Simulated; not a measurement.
# C3H6O: single points with varied inputs

Aim: run C3H6O under a spread of inputs, and see what each costs and gives.

Program: an electronic-structure code, Gaussian basis. Level of theory: the settings change from run to run. These are calculated values, not measurements.

## 1. The relaxed structure

An earlier PBE0-D4 in a triple-zeta def2 set relaxation fixed the geometry.

SMILES `CCC=O`, 10 atoms, charge 0, spin multiplicity 1.

Atoms are counted from 1 here; the program's logs count them from 0.

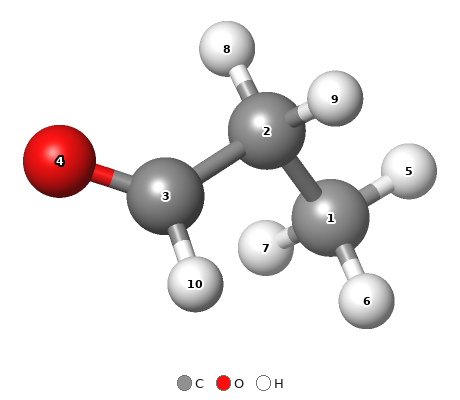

The structure; carbon grey, oxygen red, hydrogen white; atoms are numbered from 1 in the order of the file.

## 2. PBEsol/cc-pVTZ-DK

Set apart from the defaults: D4 dispersion.

in.yaml

```yaml
crystal:
  periodic: [false, false, false]
  atoms:
    - {symbol: C, position_ang: [-0.699760, 0.546031, 0.734795]}
    - {symbol: C, position_ang: [0.018319, -0.616060, 0.059532]}
    - {symbol: C, position_ang: [0.913323, -0.143107, -1.045887]}
    - {symbol: O, position_ang: [0.888688, -0.545299, -2.175931]}
    - {symbol: H, position_ang: [-1.282979, 0.197728, 1.588380]}
    - {symbol: H, position_ang: [0.010075, 1.292747, 1.100235]}
    - {symbol: H, position_ang: [-1.381830, 1.042841, 0.041613]}
    - {symbol: H, position_ang: [-0.679231, -1.351735, -0.344954]}
    - {symbol: H, position_ang: [0.658482, -1.124136, 0.792524]}
    - {symbol: H, position_ang: [1.637914, 0.649789, -0.747406]}
basis:
  gaussian: {orbitals: cc-pVTZ-DK}
hamiltonian: {xc: {name: PBEsol}, dispersion: d4}
output: {forces: true}
```

On the command line:

```sh
$ dft run in.yaml --threads 4 --pin off --events-out ev --progress --plain --max-ram 10444MiB
```

Output, cut to the lines that bear on the results:

```text
Functional definition: PBEsol
  name "PBEsol"
  cite "Perdew et al., Phys. Rev. Lett. 100, 136406 (2008) doi:10.1103/PhysRevLett.100.136406"
  cite "Perdew, Burke & Ernzerhof, Phys. Rev. Lett. 77, 3865 (1996) doi:10.1103/PhysRevLett.77.3865"
  parent pbesol
[...]
1022 factors; their error is unknown
[...]
mean field -5232.68090307 eV, -192.2974763492 hartree, gradient 3.6e-5 eV, S^2 0.000000; 0 other end points of the search recorded, 0 dependent functions left out
[...]
reference -5232.68093769 eV, -192.2974776215 hartree; 16, 16 occupied and 188, 188 virtual orbitals, 1022 factors
Total energy: -5232.72569969 eV, -192.2991225946 hartree
Relativity: scalar
Atom 0 at    -0.699760     0.546031     0.734795 Å, force     0.121759    -0.183403    -0.095493 eV/Å
Atom 1 at     0.018319    -0.616060     0.059532 Å, force    -0.007806     0.277721    -0.044683 eV/Å
Atom 2 at     0.913323    -0.143107    -1.045887 Å, force    -0.182858     0.018450     0.640555 eV/Å
Atom 3 at     0.888688    -0.545299    -2.175931 Å, force    -0.026047    -0.322967    -0.899767 eV/Å
Atom 4 at    -1.282979     0.197728     1.588380 Å, force    -0.162430    -0.085433     0.242796 eV/Å
Atom 5 at     0.010075     1.292747     1.100235 Å, force     0.198230     0.214940     0.098216 eV/Å
Atom 6 at    -1.381830     1.042841     0.041613 Å, force    -0.186173     0.137765    -0.189410 eV/Å
Atom 7 at    -0.679231    -1.351735    -0.344954 Å, force    -0.186904    -0.223696    -0.135993 eV/Å
Atom 8 at     0.658482    -1.124136     0.792524 Å, force     0.183162    -0.143679     0.215282 eV/Å
Atom 9 at     1.637914     0.649789    -0.747406 Å, force     0.249068     0.310303     0.168497 eV/Å
Dipole moment:    -0.098266     0.116931     0.545459 e Å
```

Wall time 1.2 s (4 threads of Arm Neoverse V2, shared host).

Largest force 0.956 eV/Å, dipole 2.72 D.

## 3. r2SCANh/aug-cc-pVDZ

Set apart from the defaults: density fitting with def2-universal-jkfit, D3(BJ) with three-body dispersion, high accuracy, the search for lower states set to light.

in.yaml, as its differences from that of step 2:

```diff
@@ -14,4 +14,6 @@
 basis:
-  gaussian: {orbitals: cc-pVTZ-DK}
-hamiltonian: {xc: {name: PBEsol}, dispersion: d4}
+  gaussian: {orbitals: aug-cc-pVDZ, fitting: {mean_field: def2-universal-jkfit}}
+hamiltonian: {xc: {name: r2SCANh}, dispersion: d3bjatm}
+accuracy: high
+scf: {lower_state_search: light}
 output: {forces: true}
```

The command is unchanged.

Output, cut to the lines that bear on the results:

```text
Functional definition: r2SCANh
  name "r2SCANh"
  cite "Bursch, Neugebauer, Ehlert & Grimme, J. Chem. Phys. 156, 134105 (2022) doi:10.1063/5.0086040"
  cite "Furness, Kaplan, Ning, Perdew & Sun, J. Phys. Chem. Lett. 11, 8208 (2020) doi:10.1021/acs.jpclett.0c02405"
  cite "Furness, Kaplan, Ning, Perdew & Sun, J. Phys. Chem. Lett. 11, 9248 (2020) doi:10.1021/acs.jpclett.0c03077"
  parent r2scan
[...]
410 factors; integrals over basis functions are off by at most 2.4e-1 eV
[...]
mean field -5252.97332363 eV, -193.0432090504 hartree, gradient 3.8e-8 eV, S^2 0.000000; 0 other end points of the search recorded, 0 dependent functions left out
[...]
reference -5252.97332650 eV, -193.0432091555 hartree; 16, 16 occupied and 130, 130 virtual orbitals, 410 factors
Total energy: -5253.01712084 eV, -193.0448185681 hartree
Atom 0 at    -0.699760     0.546031     0.734795 Å, force     0.008787     0.011232     0.005523 eV/Å
Atom 1 at     0.018319    -0.616060     0.059532 Å, force    -0.022044    -0.018497    -0.011411 eV/Å
Atom 2 at     0.913323    -0.143107    -1.045887 Å, force    -0.024787     0.171835     0.586721 eV/Å
Atom 3 at     0.888688    -0.545299    -2.175931 Å, force    -0.015424    -0.262958    -0.740811 eV/Å
Atom 4 at    -1.282979     0.197728     1.588380 Å, force    -0.083971    -0.060810     0.124809 eV/Å
Atom 5 at     0.010075     1.292747     1.100235 Å, force     0.112612     0.107524     0.055200 eV/Å
Atom 6 at    -1.381830     1.042841     0.041613 Å, force    -0.100175     0.069344    -0.114635 eV/Å
Atom 7 at    -0.679231    -1.351735    -0.344954 Å, force    -0.111298    -0.107157    -0.066301 eV/Å
Atom 8 at     0.658482    -1.124136     0.792524 Å, force     0.104312    -0.057282     0.109721 eV/Å
Atom 9 at     1.637914     0.649789    -0.747406 Å, force     0.131989     0.146769     0.051186 eV/Å
Dipole moment:    -0.100013     0.136338     0.598433 e Å
```

Run time: 4 s. Hardware: 4 threads of Arm Neoverse V2, shared host.

Largest force 0.786 eV/Å, dipole 2.99 D.

## 4. BHLYP/aug-pcseg-2

This run has density fitting with cc-pVTZ-jkfit, D3(BJ) with three-body dispersion.

in.yaml, as its differences from that of step 3:

```diff
@@ -14,6 +14,4 @@
 basis:
-  gaussian: {orbitals: aug-cc-pVDZ, fitting: {mean_field: def2-universal-jkfit}}
-hamiltonian: {xc: {name: r2SCANh}, dispersion: d3bjatm}
-accuracy: high
-scf: {lower_state_search: light}
+  gaussian: {orbitals: aug-pcseg-2, fitting: {mean_field: cc-pVTZ-jkfit}}
+hamiltonian: {xc: {name: BHLYP}, dispersion: d3bjatm}
 output: {forces: true}
```

Same command.

Output, cut to the lines that bear on the results:

```text
Functional definition: BHLYP
  name "BHLYP"
  cite "Becke, J. Chem. Phys. 98, 1372 (1993) doi:10.1063/1.464304"
  cite "Becke, Phys. Rev. A 38, 3098 (1988) doi:10.1103/PhysRevA.38.3098"
  cite "Lee, Yang & Parr, Phys. Rev. B 37, 785 (1988) doi:10.1103/PhysRevB.37.785"
[...]
496 factors; integrals over basis functions are off by at most 7.4e-1 eV
[...]
mean field -5254.60538793 eV, -193.1031863071 hartree, gradient 4.2e-5 eV, S^2 0.000000; 0 other end points of the search recorded, 0 dependent functions left out
[...]
reference -5254.60558798 eV, -193.1031936588 hartree; 16, 16 occupied and 306, 306 virtual orbitals, 496 factors
Total energy: -5254.80736965 eV, -193.1106089983 hartree
Atom 0 at    -0.699760     0.546031     0.734795 Å, force    -0.139650     0.198389     0.111708 eV/Å
Atom 1 at     0.018319    -0.616060     0.059532 Å, force     0.034408    -0.291778     0.016464 eV/Å
Atom 2 at     0.913323    -0.143107    -1.045887 Å, force     0.164630    -0.015103    -0.569811 eV/Å
Atom 3 at     0.888688    -0.545299    -2.175931 Å, force     0.020794     0.308031     0.865787 eV/Å
Atom 4 at    -1.282979     0.197728     1.588380 Å, force     0.178809     0.097769    -0.262441 eV/Å
Atom 5 at     0.010075     1.292747     1.100235 Å, force    -0.207078    -0.227418    -0.109266 eV/Å
Atom 6 at    -1.381830     1.042841     0.041613 Å, force     0.203889    -0.148318     0.203251 eV/Å
Atom 7 at    -0.679231    -1.351735    -0.344954 Å, force     0.210184     0.241224     0.135176 eV/Å
Atom 8 at     0.658482    -1.124136     0.792524 Å, force    -0.197494     0.154308    -0.229180 eV/Å
Atom 9 at     1.637914     0.649789    -0.747406 Å, force    -0.268492    -0.317103    -0.161688 eV/Å
Dipole moment:    -0.093014     0.152711     0.628527 e Å
```

Run time: 2.7 s. Hardware: 4 threads of Arm Neoverse V2, shared host; peak memory 0.53 GiB.

Largest force 0.919 eV/Å, dipole 3.14 D.

## 5. LC-wPBE/cc-pVTZ-DK

Set apart from the defaults: unrestricted orbitals, atoms shaken by 0.15 Å.

in.yaml

```yaml
crystal:
  periodic: [false, false, false]
  atoms:
    - {symbol: C, position_ang: [-0.713375, 0.397208, 0.708010]}
    - {symbol: C, position_ang: [-0.183223, -0.427786, 0.275973]}
    - {symbol: C, position_ang: [0.642296, -0.115022, -1.222227]}
    - {symbol: O, position_ang: [0.757332, -0.689707, -1.917910]}
    - {symbol: H, position_ang: [-1.353389, 0.223893, 1.739431]}
    - {symbol: H, position_ang: [-0.033725, 1.509254, 1.091218]}
    - {symbol: H, position_ang: [-1.326237, 0.932176, 0.247813]}
    - {symbol: H, position_ang: [-0.876555, -1.352419, -0.206123]}
    - {symbol: H, position_ang: [0.810057, -1.269470, 0.774997]}
    - {symbol: H, position_ang: [1.438914, 0.766221, -0.906409]}
basis:
  gaussian: {orbitals: cc-pVTZ-DK}
magnetization: {spin_polarized: true, initial_magnetization: 0}
hamiltonian: {xc: {name: LC-wPBE}}
output: {forces: true}
```

Same command.

Output, cut to the lines that bear on the results:

```text
Functional definition: LC-wPBE
  name "LC-wPBE"
  cite "Vydrov & Scuseria, J. Chem. Phys. 125, 234109 (2006) doi:10.1063/1.2409292"
  cite "Heyd & Scuseria, J. Chem. Phys. 120, 7274 (2004) doi:10.1063/1.1668634"
  cite "Ernzerhof & Perdew, J. Chem. Phys. 109, 3313 (1998) doi:10.1063/1.476928"
  cite "Perdew, Burke & Ernzerhof, Phys. Rev. Lett. 77, 3865 (1996) doi:10.1103/PhysRevLett.77.3865"
  parent pbe
[...]
1022 factors; their error is unknown
333 factors; integrals over basis functions are off by at most 2.3e-5 eV
[...]
mean field -5240.29186111 eV, -192.5771738985 hartree, gradient 2.2e-5 eV, S^2 0.000000; 0 other end points of the search recorded, 0 dependent functions left out
[...]
reference -5240.29186112 eV, -192.5771738987 hartree; 16, 16 occupied and 188, 188 virtual orbitals, 1022 factors
Total energy: -5240.29186112 eV, -192.5771738987 hartree
Relativity: scalar
Atom 0 at    -0.713375     0.397208     0.708010 Å, force   -14.249800    29.630559    25.191831 eV/Å
Atom 1 at    -0.183223    -0.427786     0.275973 Å, force    20.662328   -35.846185   -19.820916 eV/Å
Atom 2 at     0.642296    -0.115022    -1.222227 Å, force    -5.647614    41.318786    53.794935 eV/Å
Atom 3 at     0.757332    -0.689707    -1.917910 Å, force     7.214266   -41.782654   -51.833905 eV/Å
Atom 4 at    -1.353389     0.223893     1.739431 Å, force     1.512286     0.384064    -1.795964 eV/Å
Atom 5 at    -0.033725     1.509254     1.091218 Å, force    -1.068729    -3.076774    -0.868820 eV/Å
Atom 6 at    -1.326237     0.932176     0.247813 Å, force    -5.754215     4.017086    -4.754794 eV/Å
Atom 7 at    -0.876555    -1.352419    -0.206123 Å, force     1.448824     2.154203     1.361798 eV/Å
Atom 8 at     0.810057    -1.269470     0.774997 Å, force    -2.936775     3.019969    -0.822668 eV/Å
Atom 9 at     1.438914     0.766221    -0.906409 Å, force    -1.180570     0.180947    -0.451496 eV/Å
Dipole moment:    -0.152141     0.035940    -0.036661 e Å
```

Wall time 2.4 s (4 threads of Arm Neoverse V2, shared host).

Largest force 68.066 eV/Å, dipole 0.77 D, ⟨S²⟩ 0.000.

(Part 1 of 2 ends here.)
